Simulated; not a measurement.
Run report: C$_{2}$H$_{5}$BrOSi, molecular dynamics (part 1 of 2)

System: C$_{2}$H$_{5}$BrOSi, SMILES C[Si]1(Br)CO1.
Method: RKS BLYP-d3bj/6-31G*.

The geometry comes from this level: PBE0-D4/def2-TZVP. Figures and captions count atoms from 1; the log counts them from 0 in places.

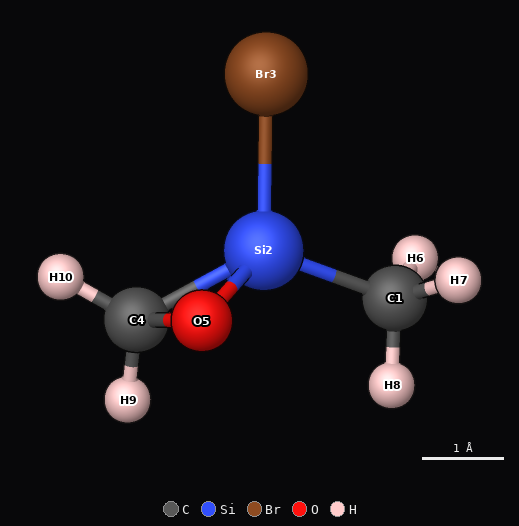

**Figure 1.** The structure as given in the input (ball-and-stick view, seen at a tilt; atoms are numbered from 1 in the order of the input). Bond lengths as drawn: Br–Si 2.21 Å, C–H 1.09 Å, C–O 1.49 Å, C–Si 1.80 to 1.84 Å and O–Si 1.65 Å.

## The input
```yaml
crystal:
  periodic: [false, false, false]
  atoms:
    - {symbol: C, position_ang: [0.244856, -1.206642, 1.020897]}
    - {symbol: Si, position_ang: [0.429680, 0.244025, -0.101772]}
    - {symbol: Br, position_ang: [2.555435, 0.583990, -0.583374]}
    - {symbol: C, position_ang: [-0.840835, 0.981669, -1.136607]}
    - {symbol: O, position_ang: [-0.475267, 1.590565, 0.177253]}
    - {symbol: H, position_ang: [0.672931, -2.103015, 0.568817]}
    - {symbol: H, position_ang: [0.765161, -1.018084, 1.962655]}
    - {symbol: H, position_ang: [-0.813343, -1.376031, 1.228225]}
    - {symbol: H, position_ang: [-1.869482, 0.627389, -1.157210]}
    - {symbol: H, position_ang: [-0.586035, 1.624937, -1.975787]}
basis:
  gaussian: {orbitals: "6-31G*"}
hamiltonian: {xc: {name: BLYP}, dispersion: d3bj}
md: {timestep: 0.5 fs, n_steps: 50, ensemble: nve, temperature: 300, initial_velocities: maxwell_boltzmann, seed: 246}
```

Launch command:
```bash
dft run in.yaml --threads 4 --pin off --events-out ev --progress --plain --max-ram 10444MiB
```

## The program's output
```
Functional definition: BLYP
  name "BLYP"
  cite "Becke, Phys. Rev. A 38, 3098 (1988) doi:10.1103/PhysRevA.38.3098"
  cite "Lee, Yang & Parr, Phys. Rev. B 37, 785 (1988) doi:10.1103/PhysRevB.37.785"
  parameter beta = 0.0042
  parameter a = 0.04918
  parameter b = 0.132
  parameter c = 0.2533
  parameter d = 0.349
  exchange = b88_x(beta = beta)
  correlation = lyp_c(a = a, b = b, c = c, d = d)
1245 factors; their error is unknown
mean field evaluation 1: about -82105.4247 eV, gradient 7.5e1 eV
mean field evaluation 2: about -82046.9144 eV, gradient 1.7e2 eV
mean field evaluation 4: about -82117.6637 eV, gradient 1.1e1 eV
mean field evaluation 8: about -82117.9245 eV, gradient 2.2e-1 eV
mean field evaluation 16: about -82117.8411 eV, gradient 4.3e-4 eV
mean field -82117.84106624 eV, -3017.7749977127 hartree, gradient 2.4e-5 eV, S^2 0.000000; 0 other end points of the search recorded, 0 dependent functions left out
the calculation of the forces begins
reference -82117.84136704 eV, -3017.7750087666 hartree; 37, 37 occupied and 72, 72 virtual orbitals, 1245 factors
md step     0: t =     0.00 fs  T =   300.0 K  F+E_penalty+E_count = -82118.36572391 eV  E_kin = 0.310224 eV  conserved = -82118.05549991 eV  (29 SCF iters)
these checks for a lower state are left out or cut short: starts, cluster_reference, orbital_swaps, neighbouring_geometries, increment
1245 factors; their error is unknown
mean field -82117.83183459 eV, -3017.7746584556 hartree, gradient 1.2e-5 eV, S^2 0.000000; 0 other end points of the search recorded, 0 dependent functions left out
the calculation of the forces begins
reference -82117.83213562 eV, -3017.7746695182 hartree; 37, 37 occupied and 72, 72 virtual orbitals, 1245 factors
md step     1: t =     0.50 fs  T =   291.3 K  F+E_penalty+E_count = -82118.35652425 eV  E_kin = 0.301230 eV  conserved = -82118.05529414 eV  (32 SCF iters)
[... from here on the SCF iterations and repeated set-up lines of each step are left out, up to the last step ...]
md step     2: t =     1.00 fs  T =   264.2 K  F+E_penalty+E_count = -82118.32786767 eV  E_kin = 0.273245 eV  conserved = -82118.05462245 eV  (32 SCF iters)
md step     3: t =     1.50 fs  T =   228.7 K  F+E_penalty+E_count = -82118.29026552 eV  E_kin = 0.236512 eV  conserved = -82118.05375336 eV  (32 SCF iters)
md step     4: t =     2.00 fs  T =   197.4 K  F+E_penalty+E_count = -82118.25717669 eV  E_kin = 0.204116 eV  conserved = -82118.05306070 eV  (32 SCF iters)
md step     5: t =     2.50 fs  T =   180.3 K  F+E_penalty+E_count = -82118.23931968 eV  E_kin = 0.186489 eV  conserved = -82118.05283089 eV  (32 SCF iters)
md step     6: t =     3.00 fs  T =   181.1 K  F+E_penalty+E_count = -82118.24032877 eV  E_kin = 0.187224 eV  conserved = -82118.05310503 eV  (32 SCF iters)
md step     7: t =     3.50 fs  T =   195.7 K  F+E_penalty+E_count = -82118.25606502 eV  E_kin = 0.202381 eV  conserved = -82118.05368409 eV  (32 SCF iters)
md step     8: t =     4.00 fs  T =   215.9 K  F+E_penalty+E_count = -82118.27751750 eV  E_kin = 0.223233 eV  conserved = -82118.05428475 eV  (32 SCF iters)
md step     9: t =     4.50 fs  T =   232.5 K  F+E_penalty+E_count = -82118.29507729 eV  E_kin = 0.240375 eV  conserved = -82118.05470210 eV  (32 SCF iters)
md step    10: t =     5.00 fs  T =   238.8 K  F+E_penalty+E_count = -82118.30178916 eV  E_kin = 0.246922 eV  conserved = -82118.05486695 eV  (32 SCF iters)
md step    11: t =     5.50 fs  T =   231.9 K  F+E_penalty+E_count = -82118.29462183 eV  E_kin = 0.239816 eV  conserved = -82118.05480572 eV  (32 SCF iters)
md step    12: t =     6.00 fs  T =   212.4 K  F+E_penalty+E_count = -82118.27423845 eV  E_kin = 0.219664 eV  conserved = -82118.05457400 eV  (32 SCF iters)
md step    13: t =     6.50 fs  T =   183.7 K  F+E_penalty+E_count = -82118.24421517 eV  E_kin = 0.189999 eV  conserved = -82118.05421644 eV  (32 SCF iters)
md step    14: t =     7.00 fs  T =   151.4 K  F+E_penalty+E_count = -82118.21028844 eV  E_kin = 0.156514 eV  conserved = -82118.05377459 eV  (32 SCF iters)
md step    15: t =     7.50 fs  T =   122.1 K  F+E_penalty+E_count = -82118.17957869 eV  E_kin = 0.126261 eV  conserved = -82118.05331742 eV  (33 SCF iters)
md step    16: t =     8.00 fs  T =   102.9 K  F+E_penalty+E_count = -82118.15938902 eV  E_kin = 0.106429 eV  conserved = -82118.05295967 eV  (33 SCF iters)
md step    17: t =     8.50 fs  T =    99.1 K  F+E_penalty+E_count = -82118.15533776 eV  E_kin = 0.102494 eV  conserved = -82118.05284350 eV  (33 SCF iters)
md step    18: t =     9.00 fs  T =   112.3 K  F+E_penalty+E_count = -82118.16916961 eV  E_kin = 0.116095 eV  conserved = -82118.05307428 eV  (31 SCF iters)
md step    19: t =     9.50 fs  T =   138.9 K  F+E_penalty+E_count = -82118.19722670 eV  E_kin = 0.143585 eV  conserved = -82118.05364163 eV  (33 SCF iters)
md step    20: t =    10.00 fs  T =   170.5 K  F+E_penalty+E_count = -82118.23069309 eV  E_kin = 0.176301 eV  conserved = -82118.05439258 eV  (33 SCF iters)
md step    21: t =    10.50 fs  T =   196.3 K  F+E_penalty+E_count = -82118.25804020 eV  E_kin = 0.202973 eV  conserved = -82118.05506686 eV  (32 SCF iters)
md step    22: t =    11.00 fs  T =   206.6 K  F+E_penalty+E_count = -82118.26906032 eV  E_kin = 0.213665 eV  conserved = -82118.05539545 eV  (32 SCF iters)
md step    23: t =    11.50 fs  T =   197.1 K  F+E_penalty+E_count = -82118.25898479 eV  E_kin = 0.203770 eV  conserved = -82118.05521451 eV  (32 SCF iters)
md step    24: t =    12.00 fs  T =   170.5 K  F+E_penalty+E_count = -82118.23091986 eV  E_kin = 0.176362 eV  conserved = -82118.05455825 eV  (32 SCF iters)
md step    25: t =    12.50 fs  T =   136.9 K  F+E_penalty+E_count = -82118.19521423 eV  E_kin = 0.141534 eV  conserved = -82118.05368007 eV  (32 SCF iters)
md step    26: t =    13.00 fs  T =   108.8 K  F+E_penalty+E_count = -82118.16551201 eV  E_kin = 0.112554 eV  conserved = -82118.05295783 eV  (32 SCF iters)
md step    27: t =    13.50 fs  T =    97.0 K  F+E_penalty+E_count = -82118.15299369 eV  E_kin = 0.100294 eV  conserved = -82118.05269922 eV  (33 SCF iters)
md step    28: t =    14.00 fs  T =   105.2 K  F+E_penalty+E_count = -82118.16171418 eV  E_kin = 0.108746 eV  conserved = -82118.05296860 eV  (33 SCF iters)
md step    29: t =    14.50 fs  T =   129.6 K  F+E_penalty+E_count = -82118.18756974 eV  E_kin = 0.133996 eV  conserved = -82118.05357379 eV  (33 SCF iters)
md step    30: t =    15.00 fs  T =   161.4 K  F+E_penalty+E_count = -82118.22110535 eV  E_kin = 0.166888 eV  conserved = -82118.05421773 eV  (33 SCF iters)
md step    31: t =    15.50 fs  T =   190.8 K  F+E_penalty+E_count = -82118.25200039 eV  E_kin = 0.197327 eV  conserved = -82118.05467361 eV  (33 SCF iters)
md step    32: t =    16.00 fs  T =   210.6 K  F+E_penalty+E_count = -82118.27264363 eV  E_kin = 0.217784 eV  conserved = -82118.05485931 eV  (32 SCF iters)
md step    33: t =    16.50 fs  T =   217.4 K  F+E_penalty+E_count = -82118.27960229 eV  E_kin = 0.224799 eV  conserved = -82118.05480311 eV  (32 SCF iters)
md step    34: t =    17.00 fs  T =   211.6 K  F+E_penalty+E_count = -82118.27338069 eV  E_kin = 0.218810 eV  conserved = -82118.05457073 eV  (32 SCF iters)
md step    35: t =    17.50 fs  T =   196.6 K  F+E_penalty+E_count = -82118.25748353 eV  E_kin = 0.203264 eV  conserved = -82118.05421962 eV  (32 SCF iters)
md step    36: t =    18.00 fs  T =   177.6 K  F+E_penalty+E_count = -82118.23747870 eV  E_kin = 0.183681 eV  conserved = -82118.05379791 eV  (32 SCF iters)
md step    37: t =    18.50 fs  T =   161.3 K  F+E_penalty+E_count = -82118.22012938 eV  E_kin = 0.166759 eV  conserved = -82118.05336994 eV  (32 SCF iters)
md step    38: t =    19.00 fs  T =   154.0 K  F+E_penalty+E_count = -82118.21226594 eV  E_kin = 0.159231 eV  conserved = -82118.05303535 eV  (30 SCF iters)
md step    39: t =    19.50 fs  T =   160.7 K  F+E_penalty+E_count = -82118.21914189 eV  E_kin = 0.166221 eV  conserved = -82118.05292064 eV  (33 SCF iters)
md step    40: t =    20.00 fs  T =   183.1 K  F+E_penalty+E_count = -82118.24248432 eV  E_kin = 0.189361 eV  conserved = -82118.05312307 eV  (32 SCF iters)
md step    41: t =    20.50 fs  T =   218.0 K  F+E_penalty+E_count = -82118.27905286 eV  E_kin = 0.225407 eV  conserved = -82118.05364633 eV  (32 SCF iters)
md step    42: t =    21.00 fs  T =   257.5 K  F+E_penalty+E_count = -82118.32068420 eV  E_kin = 0.266320 eV  conserved = -82118.05436383 eV  (32 SCF iters)
md step    43: t =    21.50 fs  T =   291.4 K  F+E_penalty+E_count = -82118.35633076 eV  E_kin = 0.301290 eV  conserved = -82118.05504093 eV  (32 SCF iters)
md step    44: t =    22.00 fs  T =   309.7 K  F+E_penalty+E_count = -82118.37568820 eV  E_kin = 0.320268 eV  conserved = -82118.05542044 eV  (32 SCF iters)
md step    45: t =    22.50 fs  T =   307.3 K  F+E_penalty+E_count = -82118.37314698 eV  E_kin = 0.317822 eV  conserved = -82118.05532462 eV  (32 SCF iters)
md step    46: t =    23.00 fs  T =   286.0 K  F+E_penalty+E_count = -82118.35045716 eV  E_kin = 0.295707 eV  conserved = -82118.05475050 eV  (32 SCF iters)
md step    47: t =    23.50 fs  T =   254.1 K  F+E_penalty+E_count = -82118.31667480 eV  E_kin = 0.262766 eV  conserved = -82118.05390831 eV  (32 SCF iters)
md step    48: t =    24.00 fs  T =   224.1 K  F+E_penalty+E_count = -82118.28486123 eV  E_kin = 0.231703 eV  conserved = -82118.05315805 eV  (32 SCF iters)
md step    49: t =    24.50 fs  T =   206.7 K  F+E_penalty+E_count = -82118.26660637 eV  E_kin = 0.213779 eV  conserved = -82118.05282733 eV  (32 SCF iters)
these checks for a lower state are left out or cut short: starts, cluster_reference, orbital_swaps, neighbouring_geometries, increment
1245 factors; their error is unknown
mean field -82117.75477493 eV, -3017.7718265655 hartree, gradient 1.5e-5 eV, S^2 0.000000; 0 other end points of the search recorded, 0 dependent functions left out
the calculation of the forces begins
reference -82117.75507855 eV, -3017.7718377230 hartree; 37, 37 occupied and 72, 72 virtual orbitals, 1245 factors
1245 factors; their error is unknown
mean field evaluation 416: about -82117.5564 eV, gradient 1.1e1 eV
mean field -82117.75477493 eV, -3017.7718265655 hartree, gradient 1.6e-5 eV, S^2 0.000000; 1 other end points of the search recorded, 0 dependent functions left out
the calculation of the forces begins
reference -82117.75507855 eV, -3017.7718377230 hartree; 37, 37 occupied and 72, 72 virtual orbitals, 1245 factors
md step    50: t =    25.00 fs  T =   207.0 K  F+E_penalty+E_count = -82118.26706803 eV  E_kin = 0.214042 eV  conserved = -82118.05302650 eV  (31 SCF iters)
```

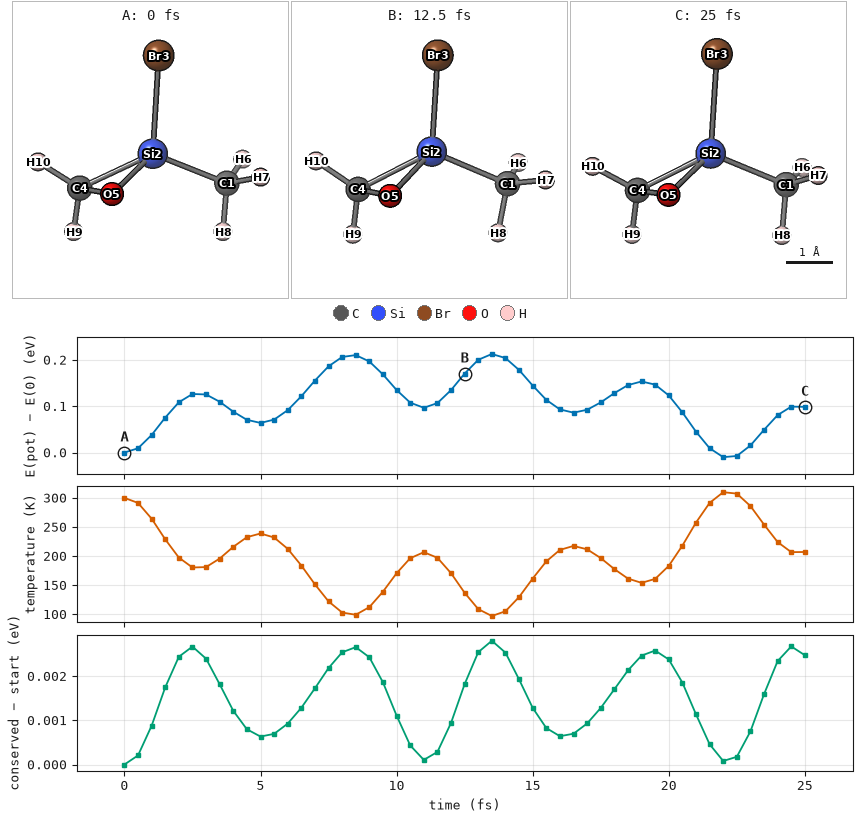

**Figure 2.** Frames of the molecular dynamics (ball-and-stick, seen at a tilt) above the curves, on which the letters mark them. The trajectory kept here has 51 frames over 25 fs. The temperature starts at 300 K, ranges from 97 to 310 K and averages 199 K over the second half. The potential energy ends 0.099 eV above its first value. The conserved quantity stays within 0.0028 eV. After an unweighted best fit of the last frame on the first, the root-mean-square displacement is 0.08 Å, and H6 has moved furthest (0.14 Å).

```
Total energy: -82118.26737164 eV, -3017.7906641470 hartree
Atom 0 at     0.210212    -1.259834     1.032905 Å, force    -2.048255     1.728400    -0.130367 eV/Å
Atom 1 at     0.427127     0.248801    -0.099781 Å, force    -0.340444    -0.420048    -0.064585 eV/Å
Atom 2 at     2.582531     0.587109    -0.587037 Å, force     0.228331     0.034245    -0.058777 eV/Å
Atom 3 at    -0.903909     0.958550    -1.134483 Å, force    -0.313855     0.823742    -1.181806 eV/Å
Atom 4 at    -0.505442     1.628884     0.176099 Å, force    -0.202046    -0.251682     0.492194 eV/Å
Atom 5 at     0.492424    -2.184226     0.624010 Å, force     0.710544    -1.511727    -0.900342 eV/Å
Atom 6 at     0.776358    -1.055737     1.909084 Å, force     0.708543     0.050704     1.242068 eV/Å
Atom 7 at    -0.880293    -1.336598     1.319596 Å, force     0.747549     0.175658    -0.188062 eV/Å
Atom 8 at    -1.951896     0.545440    -1.176979 Å, force     0.700041     0.382780     0.246514 eV/Å
Atom 9 at    -0.700833     1.707100    -1.964187 Å, force    -0.190408    -1.012072     0.543163 eV/Å
Dipole moment:    -0.178393    -0.490433     0.021395 e Å
```

## Trajectory as extended XYZ (Å, eV, eV/Å), 20 of the 51 frames kept, from step=0 to step=50
```
10
Properties=species:S:1:pos:R:3:forces:R:3 step=0 time_fs=0.0 energy=-82118.36572 temperature=300.0
C     0.2449   -1.2066    1.0209   -0.0121  -0.1393   0.1169
Si    0.4297    0.2440   -0.1018    0.5214  -0.8630   0.0267
Br    2.5554    0.5840   -0.5834    0.7535   0.1103  -0.1953
C    -0.8408    0.9817   -1.1366   -0.3997  -0.0882  -0.7281
O    -0.4753    1.5906    0.1773   -0.4965   1.2372   0.8728
H     0.6729   -2.1030    0.5688    0.1185  -0.2952  -0.1120
H     0.7652   -1.0181    1.9627    0.1379   0.0198   0.3048
H    -0.8133   -1.3760    1.2282   -0.3192  -0.0748   0.0745
H    -1.8695    0.6274   -1.1572   -0.3608  -0.1010  -0.0510
H    -0.5860    1.6249   -1.9758    0.0570   0.1941  -0.3093
10
Properties=species:S:1:pos:R:3:forces:R:3 step=3 time_fs=1.5 energy=-82118.29027 temperature=228.7
C     0.2501   -1.2084    1.0292   -1.9255   0.7110  -0.5673
Si    0.4354    0.2439   -0.1070    0.2812  -0.7990   0.3383
Br    2.5547    0.5838   -0.5829    0.8629   0.1398  -0.2377
C    -0.8406    0.9809   -1.1325   -0.9023   0.1915  -1.4186
O    -0.4799    1.5939    0.1804   -0.3108   1.0795   0.6107
H     0.6368   -2.0689    0.5566    0.6818  -1.4332  -0.6486
H     0.7543   -1.0454    1.9451    0.6526   0.1948   1.3750
H    -0.8439   -1.3721    1.2012    0.5161   0.0976   0.0760
H    -1.8927    0.6257   -1.1444    0.3251   0.1039  -0.0994
H    -0.5808    1.6124   -2.0220   -0.1810  -0.2858   0.5716
```

The run behind this (10 atoms in its input) took 67 s of wall time on 4 threads of Arm Neoverse V1. The host was shared, so the time is rough. The program was a development build.
